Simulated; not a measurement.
# The substitutional impurity Cr_Ga in GaN (F-43m) at charge −1

How does the lattice of GaN (F-43m) respond to Cr_Ga at charge −1, and which states lie at the filling edge? The model is a cell of 54 host atoms with 1 Ga taken out and 1 Cr put in.

Main program and level: unnamed code; plane-wave PAW DFT, r2SCAN; relaxation and single points of a defect supercell at fixed charge in a uniform background.

## (1) Starting point

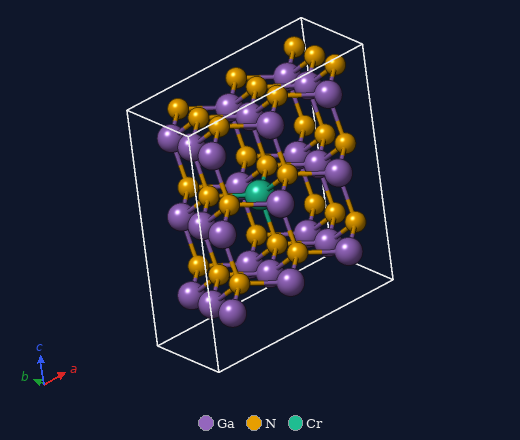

The cell as given, slightly off an axis (gallium purple, nitrogen orange, chromium teal).

The cell holds 54 atoms: 26 Ga, 27 N and 1 Cr. Its edges and angles: a = 9.542 Å, b = 9.542 Å, c = 9.542 Å, α = 60.0°, β = 60.0°, γ = 60.0°. It derives from GaN (space group F-43m). Nearest the centre at fractional (0.333, 0.667, 0.667): Cr35 at 0.00 Å, N30 at 1.95 Å, N18 at 1.95 Å, N34 at 1.95 Å, N36 at 1.95 Å, Ga33 at 3.18 Å, Ga17 at 3.18 Å, Ga29 at 3.18 Å. The cell carries charge −1.

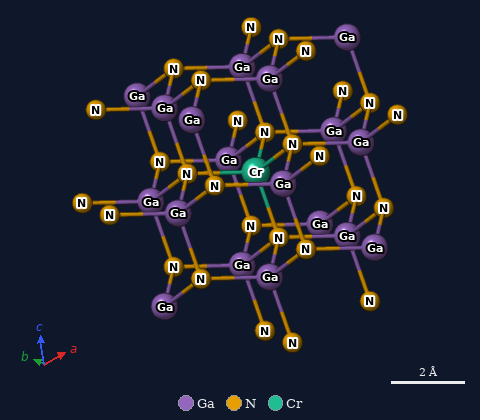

The atoms within 5 Å of the centre.

Structure file:

```xyz
54
Lattice="0.0000 6.7473 6.7473 6.7473 0.0000 6.7473 6.7473 6.7473 0.0000" Properties=species:S:1:pos:R:3 pbc="T T T"
Ga    0.0000    0.0000    0.0000
N     1.1245    1.1245    1.1245
Ga    2.2491    2.2491    0.0000
N     3.3736    3.3736    1.1245
Ga    4.4982    4.4982    0.0000
N     5.6227    5.6227    1.1245
Ga    2.2491    0.0000    2.2491
N     3.3736    1.1245    3.3736
Ga    4.4982    2.2491    2.2491
N     5.6227    3.3736    3.3736
Ga    6.7473    4.4982    2.2491
N     7.8718    5.6227    3.3736
Ga    4.4982    0.0000    4.4982
N     5.6227    1.1245    5.6227
Ga    6.7473    2.2491    4.4982
N     7.8718    3.3736    5.6227
Ga    8.9964    4.4982    4.4982
N    10.1209    5.6227    5.6227
Ga    0.0000    2.2491    2.2491
N     1.1245    3.3736    3.3736
Ga    2.2491    4.4982    2.2491
N     3.3736    5.6227    3.3736
Ga    4.4982    6.7473    2.2491
N     5.6227    7.8718    3.3736
Ga    2.2491    2.2491    4.4982
N     3.3736    3.3736    5.6227
Ga    4.4982    4.4982    4.4982
N     5.6227    5.6227    5.6227
Ga    6.7473    6.7473    4.4982
N     7.8718    7.8718    5.6227
Ga    4.4982    2.2491    6.7473
N     5.6227    3.3736    7.8718
Ga    6.7473    4.4982    6.7473
N     7.8718    5.6227    7.8718
Cr    8.9964    6.7473    6.7473
N    10.1209    7.8718    7.8718
Ga    0.0000    4.4982    4.4982
N     1.1245    5.6227    5.6227
Ga    2.2491    6.7473    4.4982
N     3.3736    7.8718    5.6227
Ga    4.4982    8.9964    4.4982
N     5.6227   10.1209    5.6227
Ga    2.2491    4.4982    6.7473
N     3.3736    5.6227    7.8718
Ga    4.4982    6.7473    6.7473
N     5.6227    7.8718    7.8718
Ga    6.7473    8.9964    6.7473
N     7.8718   10.1209    7.8718
Ga    4.4982    4.4982    8.9964
N     5.6227    5.6227   10.1209
Ga    6.7473    6.7473    8.9964
N     7.8718    7.8718   10.1209
Ga    8.9964    8.9964    8.9964
N    10.1209   10.1209   10.1209
```

The host's dielectric constants go in as inputs: 6.00 for the electrons alone, 10.56 with the ions, computed on the host (DFPT, PBEsol, on the r2SCAN cell), and a cell off the functional's own equilibrium shifts the ionic part.

The cell's shortest repeat is 9.5 Å.

The run is spin-polarised, with the moment locked to 4 μB.

## (2) Relaxing the atoms, r2SCAN

Random displacements of about 0.05 Å break the site symmetry at the start, so that the relaxation can reach a distorted minimum if there is one. Forces are taken on a 2×2×2 shifted mesh. The cell holds 1 electron more than the neutral one, with a uniform background that keeps it neutral on the whole. The moment is locked at 4 μB to get this spin state; other moments, where tried, are runs of their own.

The input, qm1_M4.relax/input.yaml:

```yaml
crystal:
  lattice:
    - [0.0, 6.74729083, 6.74729083]
    - [6.74729083, 0.0, 6.74729083]
    - [6.74729083, 6.74729083, 0.0]
  atoms:
    - { symbol: Ga, position: [0.0, 0.0, 0.0] }
    - { symbol: "N", position: [0.08333333, 0.08333333, 0.08333333] }
    - { symbol: Ga, position: [0.0, 0.0, 0.33333333] }
    - { symbol: "N", position: [0.08333333, 0.08333333, 0.41666667] }
    - { symbol: Ga, position: [0.0, 0.0, 0.66666667] }
    - { symbol: "N", position: [0.08333333, 0.08333333, 0.75] }
    - { symbol: Ga, position: [0.0, 0.33333333, 0.0] }
    - { symbol: "N", position: [0.08333333, 0.41666667, 0.08333333] }
    - { symbol: Ga, position: [0.0, 0.33333333, 0.33333333] }
    - { symbol: "N", position: [0.08333333, 0.41666667, 0.41666667] }
    - { symbol: Ga, position: [0.0, 0.33333333, 0.66666667] }
    - { symbol: "N", position: [0.08333333, 0.41666667, 0.75] }
    - { symbol: Ga, position: [0.0, 0.66666667, 0.0] }
    - { symbol: "N", position: [0.08333333, 0.75, 0.08333333] }
    - { symbol: Ga, position: [0.0, 0.66666667, 0.33333333] }
    - { symbol: "N", position: [0.08333333, 0.75, 0.41666667] }
    - { symbol: Ga, position: [0.0, 0.66666667, 0.66666667] }
    - { symbol: "N", position: [0.08333333, 0.75, 0.75] }
    - { symbol: Ga, position: [0.33333333, 0.0, 0.0] }
    - { symbol: "N", position: [0.41666667, 0.08333333, 0.08333333] }
    - { symbol: Ga, position: [0.33333333, 0.0, 0.33333333] }
    - { symbol: "N", position: [0.41666667, 0.08333333, 0.41666667] }
    - { symbol: Ga, position: [0.33333333, 0.0, 0.66666667] }
    - { symbol: "N", position: [0.41666667, 0.08333333, 0.75] }
    - { symbol: Ga, position: [0.33333333, 0.33333333, 0.0] }
    - { symbol: "N", position: [0.41666667, 0.41666667, 0.08333333] }
    - { symbol: Ga, position: [0.33333333, 0.33333333, 0.33333333] }
    - { symbol: "N", position: [0.41666667, 0.41666667, 0.41666667] }
    - { symbol: Ga, position: [0.33333333, 0.33333333, 0.66666667] }
    - { symbol: "N", position: [0.41666667, 0.41666667, 0.75] }
    - { symbol: Ga, position: [0.33333333, 0.66666667, 0.0] }
    - { symbol: "N", position: [0.41666667, 0.75, 0.08333333] }
    - { symbol: Ga, position: [0.33333333, 0.66666667, 0.33333333] }
    - { symbol: "N", position: [0.41666667, 0.75, 0.41666667] }
    - { symbol: Cr, position: [0.33333333, 0.66666667, 0.66666667], spin: 4.0 }
    - { symbol: "N", position: [0.41666667, 0.75, 0.75] }
    - { symbol: Ga, position: [0.66666667, 0.0, 0.0] }
    - { symbol: "N", position: [0.75, 0.08333333, 0.08333333] }
    - { symbol: Ga, position: [0.66666667, 0.0, 0.33333333] }
    - { symbol: "N", position: [0.75, 0.08333333, 0.41666667] }
    - { symbol: Ga, position: [0.66666667, 0.0, 0.66666667] }
    - { symbol: "N", position: [0.75, 0.08333333, 0.75] }
    - { symbol: Ga, position: [0.66666667, 0.33333333, 0.0] }
    - { symbol: "N", position: [0.75, 0.41666667, 0.08333333] }
    - { symbol: Ga, position: [0.66666667, 0.33333333, 0.33333333] }
    - { symbol: "N", position: [0.75, 0.41666667, 0.41666667] }
    - { symbol: Ga, position: [0.66666667, 0.33333333, 0.66666667] }
    - { symbol: "N", position: [0.75, 0.41666667, 0.75] }
    - { symbol: Ga, position: [0.66666667, 0.66666667, 0.0] }
    - { symbol: "N", position: [0.75, 0.75, 0.08333333] }
    - { symbol: Ga, position: [0.66666667, 0.66666667, 0.33333333] }
    - { symbol: "N", position: [0.75, 0.75, 0.41666667] }
    - { symbol: Ga, position: [0.66666667, 0.66666667, 0.66666667] }
    - { symbol: "N", position: [0.75, 0.75, 0.75] }
  host:
    repeats: [3, 3, 3]
    atoms:
      - { symbol: Ga, position: [0.0, 0.0, 0.0] }
      - { symbol: "N", position: [0.25, 0.25, 0.25] }
total_charge: -1
basis:
  ecutwfc: 500
  xc_grid: 2
hamiltonian:
  xc: r2scan
  pseudopotentials: { kind: paw, paw: { folder: soft_1 } }
kpoints:
  mp_grid: { grid: [2, 2, 2], shift: [0.5, 0.5, 0.5] }
magnetization:
  spin_polarized: true
  initial_magnetization: 4
  spin_locking: { lock_magnetization: hard }
scf:
  occupations: { method: fixed }
  max_iter: 100
output:
  forces: true
  charged_corrections:
    epsilon: 6.0
    static_epsilon: 10.56
    defect_position: [0.333333, 0.666667, 0.666667]
relax:
  f_tol: 0.02
  max_steps: 80
  random_displacement: { amplitude: 0.05, seed: 3145 }
checkpoint:
  write: "../qm1_M4.relax.run"
  compress: false
  write_wavefunctions: true
  write_every: 100000
```

The run is started by

```console
$ dft run input.yaml --threads 4 --pin off --max-ram 15073MiB --backend cpu --events-out ev --progress --plain --runs-dir out
```

Numbers of over 12 decimals in the logs are rounded to 6 here.

What it wrote:

```text
[... repeated set-up lines and file paths are left out, and long positions are rounded to six places ...]
Warning: This run holds its total moment fixed (magnetization.spin_locking.lock_magnetization: hard) and mixes its density by anderson or broyden (scf.mixing.algorithm, typed or taken by auto). [...]
Engine: dft, aarch64-unknown-linux-gnu
Pseudopotentials: kind: paw
Pseudopotential: Ga, paw, valence charge 13, recommended cutoff 500 eV (meta_gga), soft_1/Ga.paw
Pseudopotential: N, paw, valence charge 5, recommended cutoff 500 eV (meta_gga), soft_1/N.paw
Pseudopotential: Cr, paw, valence charge 14, recommended cutoff 500 eV (meta_gga), soft_1/Cr.paw
Functional definition: r2SCAN
  parameter k0 = 0.174
  parameter k1 = 0.065
  parameter a1 = 4.9479
  exchange = r2scan_x(k0 = k0, k1 = k1, a1 = a1)
  correlation = r2scan_c
Crystal: 54 atoms, lattice volume = 614.353 Å³
Basis set: ecut = 500 eV, 15593 PW (Γ), exchange–correlation on 144×144×144 points (8 copies of the dense FFT grid, shifted against one another)
Bands: 300, of which v1, the nominal top of the filled ones, is band 244 counted from 1 (243 counted from 0)
Symmetry: 1 space group operations
k-points: 4 of 8 (time reversal used)
Non-local potential: Ga, projectors of the file, l = 0: 2, l = 1: 2, l = 2: 3, l = 3: 1
Non-local potential: N, projectors of the file, l = 0: 2, l = 1: 2, l = 2: 1
Non-local potential: Cr, projectors of the file, l = 0: 3, l = 1: 2, l = 2: 3, l = 3: 1
PAW form: soft (Blöchl's): semilocal exchange-correlation on the pseudo side does not see the compensation charge
PAW frozen core: Ga, regenerated for the run's functional (the file was generated under x = pbe(κ = 0.804, μ = 0.219515), c = pbe(β = 0.066725))
PAW frozen core: N, regenerated for the run's functional (the file was generated under x = pbe(κ = 0.804, μ = 0.219515), c = pbe(β = 0.066725))
PAW frozen core: Cr, regenerated for the run's functional (the file was generated under x = pbe(κ = 0.804, μ = 0.219515), c = pbe(β = 0.066725))
PAW one-centre angular grid: Ga, 590 points (default); XC on 160 Gauss nodes
PAW one-centre angular grid: N, 302 points (default); XC on 160 Gauss nodes
PAW one-centre angular grid: Cr, 590 points (default); XC on 160 Gauss nodes
Initial density: superposition of atomic densities (chi_scale 0.1, normalization cell, long waves kept (reshape's long-wave potential 0.08 eV rms))
Starting moments: Σ|m| = 4 μB on 1 of 54 sites
Initial wavefunctions: pseudopotential atomic-orbital guess
Functional: x = r2scan, c = r2scan; τ floored in thin density (d = 2e-4 eV/Å³)
SCF iter   1: F=—  HF=-112349.965762 eV  |F-HF|=—  |Δ(HF+E_count)|=         —  Δρ=5.60e-2 (↑5.58e-2 ↓5.60e-2)  dr2=6.48e1  dr2_τ=2.00e0  dr2_m=7.59e-1  M=4.000 μB ∫|m|=4.125 μB  β_m=1.20  ethr=3.10e-3  ⟨swp⟩=4.5  Hψ=6378  notcnv=0  defer=398
preconditioner: auto → Resta (q_TF=auto, 2.626 Å⁻¹)  ε∞=4.6  [insulator: Δε(μ)=0.003 eV  Ē_g=17.322 eV  n_scr=168 (ndim 8)  ℏωp=32.8 eV  f_vac=0.000  ε∞_Penn≈4.6]
spin=Collinear: Resta preconditioning applied to the charge; magnetization (m = ρ↑ − ρ↓) channel mixes plain (no charge-response kernel on spin).
SCF iter   2: F=—  HF=-112341.140655 eV  |F-HF|=—  |Δ(HF+E_count)|=    8.83e0  Δρ=3.49e-2 (↑3.49e-2 ↓3.49e-2)  dr2=2.28e1  dr2_τ=9.98e-2  dr2_m=8.06e-3  M=4.000 μB ∫|m|=4.228 μB  β_m=1.20  ethr=3.10e-3  ⟨swp⟩=2.0  Hψ=4612  notcnv=0  defer=415  κ⁻¹=1.0e0(r=1)
SCF iter   3: F=—  HF=-112339.584346 eV  |F-HF|=—  |Δ(HF+E_count)|=    1.56e0  Δρ=1.70e-2 (↑1.70e-2 ↓1.69e-2)  dr2=3.86e0  dr2_τ=2.39e-2  dr2_m=6.66e-3  M=4.000 μB ∫|m|=4.270 μB  β_m=1.20  ethr=3.10e-3  ⟨swp⟩=2.1  Hψ=3921  notcnv=0  defer=421  κ⁻¹=9.0e-2(r=2)
SCF iter   4: F=—  HF=-112339.760292 eV  |F-HF|=—  |Δ(HF+E_count)|=   1.76e-1  Δρ=9.76e-3 (↑9.76e-3 ↓9.70e-3)  dr2=1.23e0  dr2_τ=1.25e-2  dr2_m=2.18e-3  M=4.000 μB ∫|m|=4.257 μB  β_m=1.20  ethr=7.91e-4  ⟨swp⟩=2.0  Hψ=2649  notcnv=0  defer=428  κ⁻¹=1.2e-2(r=3)
SCF iter   5: F=—  HF=-112339.751795 eV  |F-HF|=—  |Δ(HF+E_count)|=   8.50e-3  Δρ=2.53e-3 (↑2.51e-3 ↓2.53e-3)  dr2=9.07e-2  dr2_τ=1.08e-3  dr2_m=7.45e-3  M=4.000 μB ∫|m|=4.234 μB  β_m=1.20  ethr=2.51e-4  ⟨swp⟩=2.4  Hψ=3968  notcnv=0  defer=432  κ⁻¹=2.5e-3(r=4)
SCF iter   6: F=—  HF=-112339.787676 eV  |F-HF|=—  |Δ(HF+E_count)|=   3.59e-2  Δρ=1.77e-3 (↑1.77e-3 ↓1.72e-3)  dr2=3.36e-2  dr2_τ=3.01e-4  dr2_m=2.24e-4  M=4.000 μB ∫|m|=4.222 μB  β_m=1.20  ethr=1.86e-5  ⟨swp⟩=2.2  Hψ=3963  notcnv=0  defer=432  κ⁻¹=5.9e-4(r=5)
SCF iter   7: F=—  HF=-112339.805811 eV  |F-HF|=—  |Δ(HF+E_count)|=   1.81e-2  Δρ=1.28e-3 (↑1.28e-3 ↓1.19e-3)  dr2=1.55e-2  dr2_τ=1.26e-4  dr2_m=8.13e-5  M=4.000 μB ∫|m|=4.218 μB  β_m=1.20  ethr=6.89e-6  ⟨swp⟩=2.1  Hψ=3962  notcnv=0  defer=432  κ⁻¹=1.5e-4(r=6)
SCF iter   8: F=—  HF=-112339.818438 eV  |F-HF|=—  |Δ(HF+E_count)|=   1.26e-2  Δρ=5.10e-4 (↑5.10e-4 ↓4.27e-4)  dr2=2.45e-3  dr2_τ=2.72e-5  dr2_m=6.16e-5  M=4.000 μB ∫|m|=4.216 μB  β_m=1.20  ethr=3.17e-6  ⟨swp⟩=2.5  Hψ=3965  notcnv=0  defer=432  κ⁻¹=1.8e-5(r=7)
SCF iter   9: F=—  HF=-112339.819587 eV  |F-HF|=—  |Δ(HF+E_count)|=   1.15e-3  Δρ=3.35e-4 (↑3.35e-4 ↓2.45e-4)  dr2=8.10e-4  dr2_τ=1.02e-5  dr2_m=2.58e-5  M=4.000 μB ∫|m|=4.217 μB  β_m=1.20  ethr=5.01e-7  ⟨swp⟩=2.0  Hψ=4478  notcnv=0  defer=431  κ⁻¹=5.6e-6(r=8)
[...]
relax step  13: F+E_penalty+E_count = -112341.20924847 eV  Δ(F+E_penalty+E_count) = -3.382e-8 eV  max|allowed force component| = 9.534e-3 eV/Å  Δτ_max = 0.0000 Å  (2 SCF iters, accepted)
[...]
relax step  14: F+E_penalty+E_count = -112341.20927722 eV  Δ(F+E_penalty+E_count) = -2.876e-5 eV  max|allowed force component| = 3.708e-3 eV/Å  Δτ_max = 0.0018 Å  (7 SCF iters, accepted)
NSCF: frozen V_eff on 4 k-points
the band table was solved once a step of the walk had ended and its energy, with any forces and stress, was formed, with the checks that follow a solve (9277 applications of the Hamiltonian). They found nothing against the state; [...]
iter 1 solved again at ethr=1.90e-11 eV; its pass at ethr=3.10e-3 eV (dr2=9.28e-8 eV) is discarded
SCF iter   1: F=—  HF=-112341.209277 eV  |F-HF|=—  |Δ(HF+E_count)|=         —  Δρ=4.07e-6 (↑4.07e-6 ↓2.20e-6)  dr2=9.29e-8  dr2_τ=1.66e-9  dr2_m=1.04e-8  M=4.000 μB ∫|m|=4.196 μB  β_m=1.20  ethr=1.90e-11  ⟨swp⟩=1.0  Hψ=6656  notcnv=0
SCF iter   2: F=-112341.209277 eV  HF=-112341.209277 eV  |F-HF|=7.42e-8  |Δ(HF+E_count)|=   5.00e-8  Δρ=3.98e-6 (↑3.98e-6 ↓2.23e-6)  dr2=9.91e-8  dr2_τ=1.29e-9  dr2_m=5.43e-9  M=4.000 μB ∫|m|=4.196 μB  ethr=1.90e-11  ⟨swp⟩=3.0  Hψ=5582  notcnv=0
SCF 15 converged in 2 iterations: F = -112341.209277 eV  dr2 = 9.91e-8
NSCF: frozen V_eff on 4 k-points
the band table was solved once a step of the walk had ended and its energy, with any forces and stress, was formed, with the checks that follow a solve (7203 applications of the Hamiltonian). They found nothing against the state; [...]
SCF converged after 2 iterations
Stability not checked: this state was not tested for a lower state beside it, because the mixer in use, unlike msr1, does not test its closes by its own steps (another_mixer; see scf.mixing.algorithm and scf.lower_state_search)
Magnetization: 4.0000 μB (246.0000 up, 242.0000 down)
Absolute magnetization: 4.1982 μB (∫|ρ↑−ρ↓|, with the PAW one-centre terms)
Spin contamination: 0.0355 ħ² per cell (⟨S²⟩ above its minimum at these occupations)
Per-site moments (μB) at R_I (Å): [(0.000428961, 0.801810), (0.00129968, 0.803997), (0.000410448, 0.801917), [... 51 left out ...]
Free energy (F): -112341.209277 eV
Harris-Foulkes:  -112341.209277 eV  (|F-HF|=7.42e-8)
Internal energy: -112341.209277 eV  (E = F + TS)
E sigma→0 (E₀):  -112341.209277 eV
Fermi energy:    12.050731 (↑ 12.050731, ↓ 9.376185) eV
--- Per-component energies (eV) ---
  E_band       = -619.513623
  E_kinetic    = 6701.016537
  E_local      = -38425.538399  (includes V_loc(G=0)·N_el)
  E_nonlocal   = -1291.637153
  E_hartree    = 24074.800776
  E_xc         = -3192.566066
  E_vxc        = -3901.768471  (∫ρ·V_xc dr)
  E_paw        = -57041.880446  (= ΣΔE_a)
  E_vpaw       = -12066.699551  (= ΣTr[D̂ρ^β])
  E_aug_tail   = 0.000787  (compensation charges beyond the density's cutoff)
  E_vtau       = 215.510697  (kinetic-family band-sum trace: ∫τ·v_τ [+ j·A + Jᵃ·Aᵃ] dr)
  E_ewald      = -43147.355037
  E_core_change = -18.050275  (= ΣΔE_core)
  E_smearing   = -0.000000  (= −TS)
  E_closure    = -0.000000  (closes the sum)
  E_deformation_potential = -18.130145  (in the stress; not in F)
  Σ components = -112341.209277   (vs F -112341.209277, Δ=0.00e0)
--- Forces (eV/Å), atoms counted from 1 ---
  atom   1  Ga     0.00014571    -0.00000748     0.00025055
  atom   2  N     -0.00000534     0.00025700     0.00027582
  [... 14 atoms left out ...]
  atom  17  Ga    -0.00010696     0.00120093     0.00049896
  atom  18  N      0.00249434     0.00267777    -0.00044269
  [... 6 atoms left out ...]
  atom  25  Ga    -0.00069505    -0.00155463     0.00022844
  [... 3 atoms left out ...]
  atom  29  Ga     0.00052119     0.00076939     0.00047165
  atom  30  N     -0.00023596    -0.00029989     0.00169083
  [... 2 atoms left out ...]
  atom  33  Ga    -0.00153235     0.00005299    -0.00052105
  atom  34  N     -0.00129187     0.00192107    -0.00028006
  atom  35  Cr     0.00178612    -0.00325104     0.00190931
  atom  36  N     -0.00197226    -0.00135042    -0.00358770
  [... 10 atoms left out ...]
  atom  47  Ga     0.00018136    -0.00123839    -0.00060640
  [... 7 atoms left out ...]
  max |Σ_I F_I| component: 4.33e-3 eV/Å
--- Charged-cell corrections in eV (Makov–Payne, q = -1.000 e, ε = 10.560) ---
  F (periodic)     = -112341.209277  (uncorrected; the corrections below are reported, never added to it)
  E_corr1          = +0.231646  (monopole, q²α_M/2εL)
  F Makov-Payne    = -112340.977631  (F + E_corr1; no measured alignment; for a localised charge, not one spread in a band: unchecked)
  no potential alignment in this run, which stands beside a crystal: run the host's input off dft write-host-input, and read the two finished runs by dft place-levels (neither reads a slab, a wire or a sheet, whose cell leaves a vacuum)
--- Band table (eV; the first three rows and the last of 8) ---
  k-point 0 ↑: bands = ["-63.7547", "-34.0087", "-33.9945", "-33.9431", [... 292 left out ...] "18.7375", "18.9757", "19.0472", "19.8373"]
  k-point 1 ↑: bands = ["-63.7547", "-34.0087", "-33.9945", "-33.9431", [... 292 left out ...] "18.5756", "18.6445", "19.1871", "19.3884"]
  [... further k-points left out ...]
--- Relaxed structure (14 steps of the walk, 13 accepted, 0 SCFs on fresh bases) ---
  F+E_penalty+E_count = -112341.20927722 eV   max|allowed force component| = 3.708e-3 eV/Å
  atoms:
    - { symbol: Ga, position: [0.000113, -0.000700, -0.000182] }
    - { symbol: N, position: [0.083313, 0.083097, 0.083015] }
    [... 14 atoms left out ...]
    - { symbol: Ga, position: [0.000322, 0.667192, 0.666565] }
    - { symbol: N, position: [0.073557, 0.754735, 0.751608] }
    [... 6 atoms left out ...]
    - { symbol: Ga, position: [0.335206, 0.333874, -0.003494] }
    [... 3 atoms left out ...]
    - { symbol: Ga, position: [0.335222, 0.334083, 0.667235] }
    - { symbol: N, position: [0.421055, 0.408616, 0.751802] }
    [... 2 atoms left out ...]
    - { symbol: Ga, position: [0.333140, 0.665631, 0.332544] }
    - { symbol: N, position: [0.418388, 0.752717, 0.403365] }
    - { symbol: Cr, position: [0.328816, 0.678712, 0.662319] }
    - { symbol: N, position: [0.419452, 0.752108, 0.758088] }
    [... 10 atoms left out ...]
    - { symbol: Ga, position: [0.665385, 0.332594, 0.667418] }
    [... 7 atoms left out ...]
```

Wall time 39 min (4 threads of Arm Neoverse V1, shared host); peak memory 6.2 GiB.

[end of part 1 of 2]

[Logs are printed without paths, hosts, clocks, repeated set-up lines and the standing remarks that a program may print on its own settings, such as how far it seeks lower states.]

[Hosts, paths, dates, database ids (printed as entryN), source tags and the programs' standing remarks are cut or masked in the printed files.]

[A defect's name tells the site on which it was built; relaxed atoms can leave that site.]

[For some hosts the program warned that the k-mesh of the response run may be too coarse for force constants and the static dielectric constant; such warnings are not shown here.]
